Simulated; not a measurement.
# Run report: Ni$_{3}$Si, single-point calculation

Ni$_{3}$Si (P1, 8 atoms in the cell), computed with DFT, PBE, plane waves, PAW, no spin polarisation.

The structure derives from an entry of the Crystallography Open Database. Figures and captions count atoms from 1; the log counts them from 0 in places.

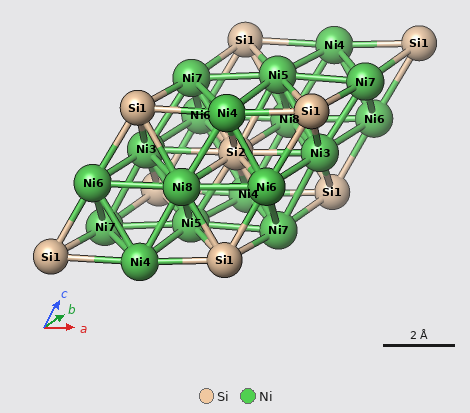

Figure 1. The input geometry (ball-and-stick view of the cell of the calculation, set on other vectors, seen at an oblique angle; atoms are numbered from 1 in the order of the input).

## The input
```yaml
crystal:
  lattice:
    - [-3.5062596404, 0.0, -3.5062596404]
    - [0.0, -3.5062596404, -3.5062596404]
    - [-3.5062596404, -3.5062596404, 0.0]
  atoms:
    - { symbol: Si, position: [-0.0008879386, -0.0064341428, 0.0126273084] }
    - { symbol: Si, position: [0.486513302, 0.4977959649, 0.5019980833] }
    - { symbol: Ni, position: [0.4841835131, 0.0118451146, 0.5113097556] }
    - { symbol: Ni, position: [-0.0117832901, 0.4947059713, -0.0057269345] }
    - { symbol: Ni, position: [0.5287415189, -0.0100951972, 0.0043465206] }
    - { symbol: Ni, position: [0.0026834956, 0.5055348139, 0.5043878737] }
    - { symbol: Ni, position: [0.5181139774, 0.5050441563, -0.0246006617] }
    - { symbol: Ni, position: [0.9924354218, 1.0016033189, 0.4956580546] }
  symmetry: { detect: false }
basis:
  ecutwfc: 420
kpoints:
  mp_grid: { grid: [3, 3, 3] }
hamiltonian:
  xc: pbe
scf:
  occupations: { method: gaussian, width: 0.15 }
output:
  forces: true
  eigenvalues: true
  stress: true
```

Launched with:
```bash
dft run input.yaml --threads 2 --pin off --max-ram 5120MiB --backend cpu --events-out ev --progress --plain --runs-dir out
```

## The program's output
```
Engine: dft, aarch64-unknown-linux-gnu
Pseudopotentials: kind: paw
Pseudopotential: Si, paw, valence charge 4, recommended cutoff 420 eV (normal), Si.paw
Pseudopotential: Ni, paw, valence charge 18, recommended cutoff 420 eV (normal), Ni.paw
Functional definition: PBE
  parameter kappa = 0.804
  parameter beta = 0.06672455060314922
  exchange = pbe_x(kappa = kappa, mu = beta*pi^2/3)
  correlation = pbe_c(beta = beta)
Crystal: 8 atoms, lattice volume = 86.211 Å³
Basis set: ecut = 420 eV, 1687 PW (Γ), exchange–correlation on 72×72×72 points (8 copies of the dense FFT grid, shifted against one another)
Bands: 70, of which v1, the nominal top of the filled ones, is band 58 counted from 1 (57 counted from 0)
Symmetry: 1 space group operations
k-points: 14 of 27 (time reversal used)
Non-local potential: Si, projectors of the file, l = 0: 2, l = 1: 2, l = 2: 2
Non-local potential: Ni, projectors of the file, l = 0: 3, l = 1: 2, l = 2: 3, l = 3: 1
PAW form: soft (Blöchl's): semilocal exchange-correlation on the pseudo side does not see the compensation charge
PAW one-centre angular grid: Si, 110 points (default); XC on 64 Gauss nodes
PAW one-centre angular grid: Ni, 590 points (default); XC on 64 Gauss nodes
Initial density: superposition of atomic densities (neutral atoms: chi_scale 0, normalization atom), corrected by the library's trained network
Initial wavefunctions: pseudopotential atomic-orbital guess
Functional: x = pbe(κ = 0.804, μ = 0.2195149727645171), c = pbe(β = 0.06672455060314922)
SCF iter   1: F=—  HF=-36313.252515 eV  |F-HF|=—  |Δ(HF+E_count)|=         —  Δρ=7.19e-3  dr2=2.25e-2  ethr=1.77e-3  ⟨swp⟩=5.4  Hψ=3396  notcnv=0  defer=1
preconditioner: auto → Kerker (q_TF=auto, 2.867 Å⁻¹)  [metal: Δε(μ)=0.035 eV  Ē_g=7.426 eV  σ=0.150 eV  W_gap=0.13  n_scr=26 (ndim 8)  ℏωp=33.0 eV  f_vac=0.000  D(μ)=4.05/eV (n_scr^D=26)]
SCF iter   2: F=—  HF=-36313.249611 eV  |F-HF|=—  |Δ(HF+E_count)|=   2.90e-3  Δρ=3.03e-3  dr2=3.98e-3  ethr=1.94e-5  ⟨swp⟩=2.3  Hψ=1773  notcnv=0  defer=1
SCF iter   3: F=—  HF=-36313.249188 eV  |F-HF|=—  |Δ(HF+E_count)|=   4.23e-4  Δρ=7.40e-4  dr2=3.22e-4  ethr=3.43e-6  ⟨swp⟩=1.1  Hψ=956  notcnv=0  defer=1
SCF iter   4: F=—  HF=-36313.249188 eV  |F-HF|=—  |Δ(HF+E_count)|=   4.75e-7  Δρ=2.91e-4  dr2=5.00e-5  ethr=2.78e-7  ⟨swp⟩=2.0  Hψ=1295  notcnv=0  defer=1
SCF iter   5: F=—  HF=-36313.249183 eV  |F-HF|=—  |Δ(HF+E_count)|=   5.11e-6  Δρ=8.00e-5  dr2=4.70e-6  ethr=4.31e-8  ⟨swp⟩=2.4  Hψ=1305  notcnv=0  defer=1
SCF iter   6: F=—  HF=-36313.249182 eV  |F-HF|=—  |Δ(HF+E_count)|=   7.61e-7  Δρ=3.11e-5  dr2=7.27e-7  ethr=4.05e-9  ⟨swp⟩=2.4  Hψ=1328  notcnv=0  defer=1
SCF iter   7: F=-36313.249182 eV  HF=-36313.249182 eV  |F-HF|=6.84e-8  |Δ(HF+E_count)|=   1.67e-7  Δρ=1.21e-5  dr2=7.44e-8  ethr=8.62e-11  ⟨swp⟩=8.0  Hψ=4839  notcnv=0
SCF 1 converged in 7 iterations: F = -36313.249182 eV  dr2 = 7.44e-8
  greatest PAW one-centre occupation: 1.000 electrons in one spin orbital (limit 2), on the Ni atom at site 3 (counted from 0), in its partial waves of l = 1
```

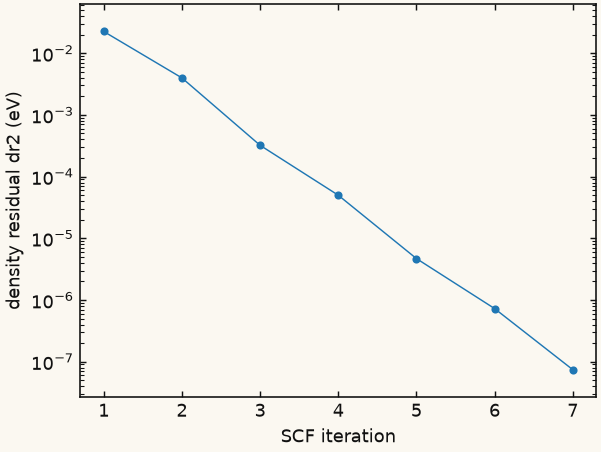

Figure 2. Convergence of the self-consistent field: density residual dr2 against the SCF iteration. The residual falls at every step.

```
SCF converged after 7 iterations
Free energy (F): -36313.249182 eV
Harris-Foulkes:  -36313.249182 eV  (|F-HF|=6.84e-8)
Internal energy: -36313.203967 eV  (E = F + TS)
E sigma→0 (E₀):  -36313.226574 eV
Entropy (-TS):   -0.045215 eV (-5.652 meV/atom)
Fermi energy:    17.518919 eV
--- Per-component energies (eV) ---
  E_band       = -1696.004624
  E_kinetic    = 1791.872816
  E_local      = -23306.978857  (includes V_loc(G=0)·N_el)
  E_nonlocal   = 3862.121953
  E_hartree    = 9938.977075
  E_xc         = -626.864511
  E_vxc        = -760.158879  (∫ρ·V_xc dr)
  E_paw        = -10805.764658  (= ΣΔE_a)
  E_vpaw       = -3160.818825  (= ΣTr[D̂ρ^β])
  E_aug_tail   = 0.002949  (compensation charges beyond the density's cutoff)
  E_ewald      = -17166.570734
  E_smearing   = -0.045215  (= −TS)
  E_closure    = -0.000000  (closes the sum)
  Σ components = -36313.249182   (vs F -36313.249182, Δ=0.00e0)
--- Forces (eV/Å), atoms counted from 1 ---
  atom   1  Si    -0.07658443     0.29219465    -0.10065781
  atom   2  Si    -0.21263331    -0.07497420    -0.38701367
  atom   3  Ni     0.05073869     0.34889459    -0.05733364
  atom   4  Ni    -1.56720477    -0.15779494    -0.72080592
  atom   5  Ni     0.77103486    -0.62160664     0.58935356
  atom   6  Ni     1.00595116     1.07237222     0.06160852
  atom   7  Ni     0.34100852    -0.69064622     1.29255087
  atom   8  Ni    -0.31227393    -0.16843402    -0.67768837
  max |Σ_I F_I| component: 3.68e-5 eV/Å
--- Stress (GPa, compression-positive) ---
        2.433359      -0.104140       0.443857
       -0.104141       2.366010       0.019099
        0.443852       0.019098       2.290108
  P = ⅓ Tr σ = 2.3632 GPa (23.632 kbar)
--- Band table (eV; the first three rows and the last of 14) ---
  k-point 0: bands = ["-85.7533", "-85.7299", "-85.7217", "-85.7194", "-85.7080", "-85.7072", "-46.2487", "-46.2476", "-46.2405", "-46.2225", "-46.2157", "-46.2146", "-46.1782", "-46.1617", "-46.1572", "-46.1532", "-46.1057", "-46.1005", "-46.0968", "-46.0077", "-46.0007", "-46.0000", "-45.9729", "-45.9681", "5.5294", "9.3329", "12.5204", "13.1137", "13.1481", "13.1566", "13.3474", "13.3623", "13.6855", "13.7347", "13.7783", "13.9031", "13.9256", "13.9618", "15.1850", "15.2234", "15.2581", "15.8119", "15.8693", "15.8998", "15.9521", "15.9612", "15.9919", "16.1524", "16.2104", "16.4692", "16.5945", "16.6580", "16.8298", "16.8937", "16.9322", "17.2245", "17.2786", "17.3110", "17.3466", "17.4594", "17.4835", "17.5224", "18.6799", "21.4142", "21.4268", "21.4503", "22.2512", "23.7154", "23.7476", "28.0698"]
  k-point 1: bands = ["-85.7492", "-85.7320", "-85.7211", "-85.7173", "-85.7119", "-85.7080", "-46.2368", "-46.2319", "-46.2301", "-46.2166", "-46.2050", "-46.1968", "-46.1708", "-46.1597", "-46.1444", "-46.1407", "-46.1218", "-46.1146", "-46.1132", "-46.0458", "-46.0048", "-45.9967", "-45.9885", "-45.9757", "6.4759", "8.6549", "11.7441", "12.5400", "12.7445", "12.8033", "13.0362", "13.1023", "13.5568", "14.0833", "14.1490", "14.1739", "14.2864", "14.3296", "14.8370", "15.0022", "15.1111", "15.1863", "15.3962", "15.4517", "15.6846", "16.0244", "16.0994", "16.1274", "16.1897", "16.3903", "16.4264", "16.5542", "16.6578", "16.7264", "17.0005", "17.1353", "17.2967", "17.3802", "17.7520", "17.7974", "18.2087", "18.3241", "20.2509", "22.0757", "22.1691", "24.1950", "24.8579", "25.0530", "25.2446", "25.4003"]
  k-point 2: bands = ["-85.7494", "-85.7295", "-85.7244", "-85.7179", "-85.7109", "-85.7076", "-46.2438", "-46.2321", "-46.2242", "-46.2142", "-46.2045", "-46.1968", "-46.1743", "-46.1534", "-46.1446", "-46.1421", "-46.1230", "-46.1150", "-46.1129", "-46.0464", "-46.0098", "-45.9983", "-45.9866", "-45.9721", "6.4761", "8.6541", "11.7457", "12.5445", "12.7587", "12.8238", "12.9936", "13.1155", "13.5564", "14.0982", "14.1273", "14.2013", "14.2463", "14.3676", "14.8216", "15.0335", "15.0801", "15.1139", "15.3662", "15.5051", "15.7146", "16.0273", "16.0891", "16.1419", "16.1881", "16.4186", "16.4397", "16.5098", "16.6684", "16.7461", "16.9710", "17.0869", "17.3463", "17.4115", "17.7259", "17.8054", "18.1396", "18.3724", "20.2495", "22.0355", "22.2071", "24.2207", "24.8649", "24.9738", "25.3095", "25.4720"]
  k-point 13: bands = ["-85.7460", "-85.7306", "-85.7248", "-85.7174", "-85.7114", "-85.7094", "-46.2297", "-46.2225", "-46.2159", "-46.2017", "-46.1889", "-46.1823", "-46.1779", "-46.1651", "-46.1604", "-46.1400", "-46.1228", "-46.1159", "-46.1047", "-46.0633", "-46.0316", "-46.0048", "-45.9916", "-45.9761", "7.8195", "8.1019", "10.3027", "11.6521", "11.8119", "12.9189", "13.5355", "13.5708", "13.6485", "13.9779", "14.3622", "14.4555", "14.5575", "14.7122", "14.7479", "14.8711", "14.9390", "15.1134", "15.1702", "15.6311", "15.7791", "15.8921", "15.9666", "16.0824", "16.1831", "16.2139", "16.2657", "16.3747", "16.4531", "16.5991", "16.6570", "16.7936", "16.9076", "17.1803", "18.0987", "19.3486", "19.8095", "20.0955", "20.3008", "21.2769", "22.0150", "23.4442", "25.4737", "25.6214", "25.8651", "26.0428"]
```

## Results in brief

```csv
quantity,value
outcome,converged
space group (tolerance 0.01 Å),P1 (1)
electrons treated,116
free energy,−36313.2492 eV
Fermi energy,17.519 eV
gap on the k-point mesh,none (metallic)
pressure,2.36 GPa
largest force (length of the vector),1.732 eV/Å
hardware,"2 threads of Arm Neoverse V2, 24 GiB of memory available, shared host"
wall time,4 s (CPU time 7.6 s)
peak memory,0.36 GiB
```

## Notes

Settings chosen away from the usual ones: kpoints.mp_grid.grid set to [3, 3, 3] (from [8, 8, 8]); crystal.symmetry set to {"detect": false}. These settings are looser than, or depart from, a standard set-up, so the numbers are not reference values for this system. The run has no spin polarisation, so a magnetic state may lie lower.
